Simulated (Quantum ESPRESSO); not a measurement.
# Band extrema and thermoelectric coefficients of HfO2

How do electrons and holes move in HfO2? Find the band edges, their curvature and the transport coefficients against doping.

Program: Quantum ESPRESSO 7.5. Level of theory: DFT LDA, scalar-relativistic, plane waves, PseudoDojo norm-conserving pseudopotentials. Results are calculated unless marked as measured.

## 1. The structure

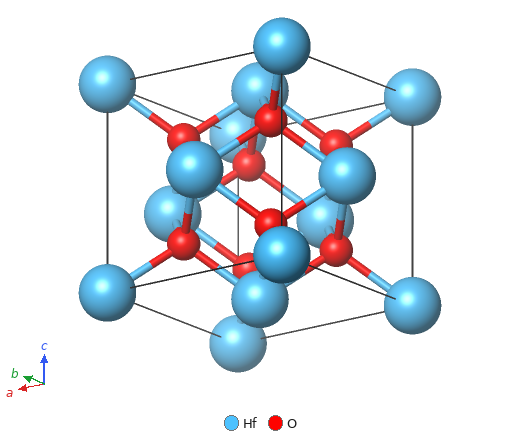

The starting structure, seen from a free direction (hafnium blue, oxygen red). This picture shows the conventional cell, with its axes. Some periodic images of atoms are drawn too.

## 2. A first look on a coarse mesh

A cheap first run: it tells metal from semiconductor and sets the mesh and the occupations of what follows.

The input, probe.in:

```
 &control
    calculation='scf',
    prefix='x',
    outdir='./tmp',
    pseudo_dir='./pseudo',
    tprnfor=.true.,
    tstress=.true.,
    verbosity='high',
 /
 &system
    ibrav=0,
    nat=3,
    ntyp=2,
    ecutwfc=84.0,
    occupations='smearing',
    smearing='gaussian',
    degauss=0.01,
 /
 &electrons
    conv_thr=1.0d-07,
    mixing_beta=0.7,
    electron_maxstep=100,
 /
ATOMIC_SPECIES
 Hf    178.4900  Hf.upf
 O      15.9990  O.upf
CELL_PARAMETERS angstrom
     0.000000000    2.557500000    2.557500000
     2.557500000    0.000000000    2.557500000
     2.557500000    2.557500000    0.000000000
ATOMIC_POSITIONS crystal
 Hf     0.000000000   0.000000000   0.000000000
 O      0.250000000   0.250000000   0.250000000
 O      0.750000000   0.750000000   0.750000000
K_POINTS automatic
 6 6 6 0 0 0
```

Command:

```
$ OMP_NUM_THREADS=1 mpirun -n 4 pw.x -nk 4 -in probe.in > probe.out
```

The program printed:

```text
Program PWSCF v.7.5

     This program is part of the open-source Quantum ESPRESSO suite
     for quantum simulation of materials; please cite
         "P. Giannozzi et al., J. Phys.:Condens. Matter 21 395502 (2009);
         "P. Giannozzi et al., J. Phys.:Condens. Matter 29 465901 (2017);
         "P. Giannozzi et al., J. Chem. Phys. 152 154105 (2020);
     in publications or presentations arising from this work. More details at

     Message from routine setup:
     using ibrav=0 with symmetry is DISCOURAGED, use correct ibrav instead

     G-vector sticks info
     --------------------
     sticks:   dense  smooth     PW     G-vecs:    dense   smooth      PW
     Sum        1069    1069    313                23505    23505    3767

     Using Slab Decomposition

     bravais-lattice index     =            0
     lattice parameter (alat)  =       6.8349  a.u.
     unit-cell volume          =     225.7738 (a.u.)^3
     number of atoms/cell      =            3
     number of atomic types    =            2
     number of electrons       =        24.00
     number of Kohn-Sham states=           16
     kinetic-energy cutoff     =      84.0000  Ry
     charge density cutoff     =     336.0000  Ry
     scf convergence threshold =      1.0E-07
     mixing beta               =       0.7000
     number of iterations used =            8  plain     mixing
     Exchange-correlation= SLA  PW   NOGX NOGC
                           (   1   4   0   0   0   0   0)

     celldm(1)=   6.834858  celldm(2)=   0.000000  celldm(3)=   0.000000
     celldm(4)=   0.000000  celldm(5)=   0.000000  celldm(6)=   0.000000

     crystal axes: (cart. coord. in units of alat)
               a(1) = (   0.000000   0.707107   0.707107 )
               a(2) = (   0.707107   0.000000   0.707107 )
               a(3) = (   0.707107   0.707107   0.000000 )

     reciprocal axes: (cart. coord. in units 2 pi/alat)
               b(1) = ( -0.707107  0.707107  0.707107 )
               b(2) = (  0.707107 -0.707107  0.707107 )
               b(3) = (  0.707107  0.707107 -0.707107 )

     PseudoPot. # 1 for Hf read from file:
     ./pseudo/Hf.upf
     Pseudo is Norm-conserving + core correction, Zval = 12.0
     Using radial grid of 1618 points,  8 beta functions with:
                l(1) =   0
                l(2) =   0
                l(3) =   1
                l(4) =   1
                l(5) =   2
                l(6) =   2
                l(7) =   3
                l(8) =   3

     PseudoPot. # 2 for O  read from file:
     ./pseudo/O.upf
     Pseudo is Norm-conserving + core correction, Zval =  6.0
     Using radial grid of  926 points,  5 beta functions with:
                l(1) =   0
                l(2) =   0
                l(3) =   1
                l(4) =   1
                l(5) =   2

     atomic species   valence    mass     pseudopotential
     Hf               12.00   178.49000     Hf( 1.00)
     O                 6.00    15.99900     O ( 1.00)

     48 Sym. Ops., with inversion, found

                                    s                        frac. trans.

      isym =  1     identity

 cryst.   s( 1) = (     1          0          0      )
                  (     0          1          0      )
                  (     0          0          1      )

 cart.    s( 1) = (  1.0000000 -0.0000000  0.0000000 )
                  ( -0.0000000  1.0000000  0.0000000 )
                  ( -0.0000000  0.0000000  1.0000000 )

      isym =  2     180 deg rotation - cart. axis [0,0,1]

 cryst.   s( 2) = (     0          1         -1      )
                  (     1          0         -1      )
                  (     0          0         -1      )

 cart.    s( 2) = ( -1.0000000  0.0000000  0.0000000 )
                  (  0.0000000 -1.0000000  0.0000000 )
                  (  0.0000000 -0.0000000  1.0000000 )

      isym =  3     180 deg rotation - cart. axis [0,1,0]

 cryst.   s( 3) = (     0         -1          1      )
                  (     0         -1          0      )
                  (     1         -1          0      )

 cart.    s( 3) = ( -1.0000000 -0.0000000 -0.0000000 )
                  (  0.0000000  1.0000000 -0.0000000 )
                  (  0.0000000  0.0000000 -1.0000000 )

      isym =  4     180 deg rotation - cart. axis [1,0,0]

 cryst.   s( 4) = (    -1          0          0      )
                  (    -1          0          1      )
                  (    -1          1          0      )

 cart.    s( 4) = (  1.0000000  0.0000000 -0.0000000 )
                  ( -0.0000000 -1.0000000 -0.0000000 )
                  ( -0.0000000 -0.0000000 -1.0000000 )

      isym =  5     180 deg rotation - cart. axis [1,1,0]

 cryst.   s( 5) = (    -1          0          1      )
[...]
cart.    s( 5) = ( -0.0000000  1.0000000 -0.0000000 )
[...]
isym =  6     180 deg rotation - cart. axis [1,-1,0]

 cryst.   s( 6) = (     0         -1          0      )
[...]
cart.    s( 6) = (  0.0000000 -1.0000000 -0.0000000 )
[...]
isym =  7      90 deg rotation - cart. axis [0,0,-1]

 cryst.   s( 7) = (     0          1          0      )
[...]
cart.    s( 7) = (  0.0000000  1.0000000  0.0000000 )
[...]
isym =  8      90 deg rotation - cart. axis [0,0,1]

 cryst.   s( 8) = (     1          0         -1      )
[...]
cart.    s( 8) = ( -0.0000000 -1.0000000  0.0000000 )
[...]
isym =  9     180 deg rotation - cart. axis [1,0,1]

 cryst.   s( 9) = (    -1          1          0      )
[...]
cart.    s( 9) = (  0.0000000  0.0000000  1.0000000 )
[...]
isym = 10     180 deg rotation - cart. axis [-1,0,1]

 cryst.   s(10) = (     0          0         -1      )
[...]
cart.    s(10) = ( -0.0000000  0.0000000 -1.0000000 )
[...]
isym = 11      90 deg rotation - cart. axis [0,1,0]

 cryst.   s(11) = (     0          0          1      )
[...]
cart.    s(11) = ( -0.0000000 -0.0000000  1.0000000 )
[...]
isym = 12      90 deg rotation - cart. axis [0,-1,0]

 cryst.   s(12) = (     1         -1          0      )
[...]
cart.    s(12) = (  0.0000000 -0.0000000 -1.0000000 )
[...]
isym = 13     180 deg rotation - cart. axis [0,1,1]

 cryst.   s(13) = (     1          0          0      )
[...]
cart.    s(13) = ( -1.0000000  0.0000000 -0.0000000 )
[...]
occupation numbers
     1.0000   1.0000   1.0000   1.0000   1.0000   1.0000   1.0000   1.0000
     1.0000   1.0000   1.0000   1.0000   0.0000   0.0000   0.0000   0.0000

          k =-0.3536-0.3536 0.3536 (  2938 PWs)   bands (ev):

   -49.6474 -18.5278 -18.1843 -18.1843  -5.5146  -4.4574   7.2848   7.2848
     8.4630   8.8246   9.7023   9.7023  15.9080  15.9080  18.2573  20.5695

     occupation numbers
     1.0000   1.0000   1.0000   1.0000   1.0000   1.0000   1.0000   1.0000
     1.0000   1.0000   1.0000   1.0000   0.0000   0.0000   0.0000   0.0000

          k = 0.2357 0.0000-0.0000 (  2922 PWs)   bands (ev):

[...]
occupation numbers
[...]
k = 0.3536 0.1179-0.1179 (  2933 PWs)   bands (ev):

[...]
occupation numbers
[...]
k =-0.2357-0.4714 0.4714 (  2937 PWs)   bands (ev):

[...]
occupation numbers
[...]
k =-0.1179-0.3536 0.3536 (  2936 PWs)   bands (ev):

[...]
occupation numbers
[...]
k = 0.0000-0.2357 0.2357 (  2918 PWs)   bands (ev):

[...]
occupation numbers
[...]
k = 0.4714 0.0000-0.0000 (  2918 PWs)   bands (ev):

[...]
occupation numbers
[...]
k =-0.1179-0.5893 0.5893 (  2937 PWs)   bands (ev):

[...]
occupation numbers
[...]
k =-0.0000-0.4714 0.4714 (  2950 PWs)   bands (ev):

[...]
occupation numbers
[...]
k =-0.7071 0.0000 0.0000 (  2954 PWs)   bands (ev):

[...]
occupation numbers
[...]
k =-0.2357-0.4714 0.7071 (  2938 PWs)   bands (ev):

[...]
occupation numbers
[...]
k =-0.1179-0.3536 0.5893 (  2944 PWs)   bands (ev):

   -49.6444 -18.4426 -18.3493 -18.2277  -4.9947  -4.7275   6.6104   6.6627
     8.4317   9.1494  10.2829  10.7544  15.9622  16.3891  18.3123  18.8745

     occupation numbers
     1.0000   1.0000   1.0000   1.0000   1.0000   1.0000   1.0000   1.0000
     1.0000   1.0000   1.0000   1.0000   0.0000   0.0000   0.0000   0.0000

          k =-0.7071 0.2357 0.0000 (  2954 PWs)   bands (ev):

   -49.6434 -18.4759 -18.3279 -18.2532  -4.9050  -4.7265   5.7107   7.1676
     8.5243   9.4730  10.0934  11.3664  15.7481  16.6243  18.0900  18.7414

     occupation numbers
     1.0000   1.0000   1.0000   1.0000   1.0000   1.0000   1.0000   1.0000
     1.0000   1.0000   1.0000   1.0000   0.0000   0.0000   0.0000   0.0000

     the Fermi energy is    13.6937 ev

!    total energy              =    -179.40501255 Ry
     estimated scf accuracy    <       0.00000007 Ry
     smearing contrib. (-TS)   =      -0.00000000 Ry
     internal energy E=F+TS    =    -179.40501255 Ry

     The total energy is F=E-TS. E is the sum of the following terms:
     one-electron contribution =     -27.97618890 Ry
     hartree contribution      =      27.87869765 Ry
     xc contribution           =     -44.84079507 Ry
     ewald contribution        =    -134.46672623 Ry

     convergence has been achieved in  11 iterations

     Forces acting on atoms (cartesian axes, Ry/au):

     atom    1 type  1   force =    -0.00000000   -0.00000000   -0.00000000
     atom    2 type  2   force =     0.00000000    0.00000000   -0.00000000
     atom    3 type  2   force =     0.00000000   -0.00000000   -0.00000000
     The non-local contrib.  to forces
     atom    1 type  1   force =     0.00000000    0.00000000   -0.00000000
     atom    2 type  2   force =    -0.00000000   -0.00000000    0.00000000
     atom    3 type  2   force =    -0.00000000   -0.00000000    0.00000000
     The ionic contribution  to forces
     atom    1 type  1   force =    -0.00000000   -0.00000000   -0.00000000
     atom    2 type  2   force =     0.00000000    0.00000000    0.00000000
     atom    3 type  2   force =    -0.00000000    0.00000000   -0.00000000
     The local contribution  to forces
     atom    1 type  1   force =     0.00000000    0.00000000    0.00000000
     atom    2 type  2   force =     0.00000000    0.00000000    0.00000000
     atom    3 type  2   force =     0.00000000    0.00000000    0.00000000
     The core correction contribution to forces
     atom    1 type  1   force =     0.00000000    0.00000000    0.00000000
     atom    2 type  2   force =    -0.00000000   -0.00000000    0.00000000
     atom    3 type  2   force =    -0.00000000   -0.00000000    0.00000000
     The Hubbard contrib.    to forces
     atom    1 type  1   force =     0.00000000    0.00000000    0.00000000
     atom    2 type  2   force =     0.00000000    0.00000000    0.00000000
     atom    3 type  2   force =     0.00000000    0.00000000    0.00000000
     The SCF correction term to forces
     atom    1 type  1   force =    -0.00000000    0.00000000    0.00000000
     atom    2 type  2   force =     0.00000000   -0.00000000    0.00000000
     atom    3 type  2   force =     0.00000000    0.00000000   -0.00000000

     Total force =     0.000000     Total SCF correction =     0.000000

     Computing stress (Cartesian axis) and pressure

          total   stress  (Ry/bohr**3)                   (kbar)     P=     -220.76
  -0.00150069   0.00000000   0.00000000         -220.76        0.00        0.00
   0.00000000  -0.00150069   0.00000000            0.00     -220.76        0.00
   0.00000000   0.00000000  -0.00150069            0.00        0.00     -220.76

     kinetic stress (kbar)  31729.28      0.00      0.00
                                0.00  31729.28      0.00
                                0.00      0.00  31729.28

     local   stress (kbar)  -1446.90      0.00      0.00
                                0.00  -1446.90      0.00
                                0.00      0.00  -1446.90

     nonloc. stress (kbar)   -330.50     -0.00     -0.00
                               -0.00   -330.50      0.00
                                0.00      0.00   -330.50

     hartree stress (kbar)   6054.88      0.00      0.00
                                0.00   6054.88      0.00
                                0.00      0.00   6054.88

     exc-cor stress (kbar)   5098.08      0.00      0.00
                                0.00   5098.08      0.00
                                0.00      0.00   5098.08

     corecor stress (kbar) -12121.24     -0.00      0.00
                               -0.00 -12121.24      0.00
                                0.00      0.00 -12121.24

     ewald   stress (kbar) -29204.36      0.00      0.00
                                0.00 -29204.36      0.00
                                0.00      0.00 -29204.36

     hubbard stress (kbar)      0.00      0.00      0.00
                                0.00      0.00      0.00
                                0.00      0.00      0.00

     DFT-D   stress (kbar)      0.00      0.00      0.00
[...]
XDM     stress (kbar)      0.00      0.00      0.00
[...]
dft-nl  stress (kbar)      0.00      0.00      0.00
                                0.00      0.00      0.00
                                0.00      0.00      0.00

     TS-vdW  stress (kbar)      0.00      0.00      0.00
                                0.00      0.00      0.00
                                0.00      0.00      0.00

     MDB     stress (kbar)      0.00      0.00      0.00
                                0.00      0.00      0.00
                                0.00      0.00      0.00

     3D-RISM stress (kbar)      0.00      0.00      0.00
                                0.00      0.00      0.00
                                0.00      0.00      0.00

     Writing all to output data dir ./tmp/x.save/ :
     XML data file, charge density, pseudopotentials, collected wavefunctions

   JOB DONE.
```

The job ended after 4.7 s (4 MPI ranks of Intel Xeon 6975P-C (Granite Rapids), shared host; peak memory 0.08 GiB).

A gap read on the k-mesh alone can miss the band edges.

Numbers from this step:

```
free energy                  : -2440.9295 eV
energy per atom              : -813.6432 eV
volume per atom              : 11.15 Å³
pressure                     : -22.08 GPa
gap on the ground-state mesh : 3.559 eV
```

The cell starts stretched (-22.1 GPa), and the mesh shows a gap of 3.56 eV.

(Part 1 of 5 ends here.)

[Launcher and loader lines and one remark on files are left out of these logs.]

[Logs are printed without paths, hosts, clocks, repeated set-up lines and the standing remarks that a program may print on its own settings, such as how far it seeks lower states.]

[Hosts, paths, dates, database ids (printed as entryN), source tags and the programs' standing remarks are cut or masked in the printed files.]
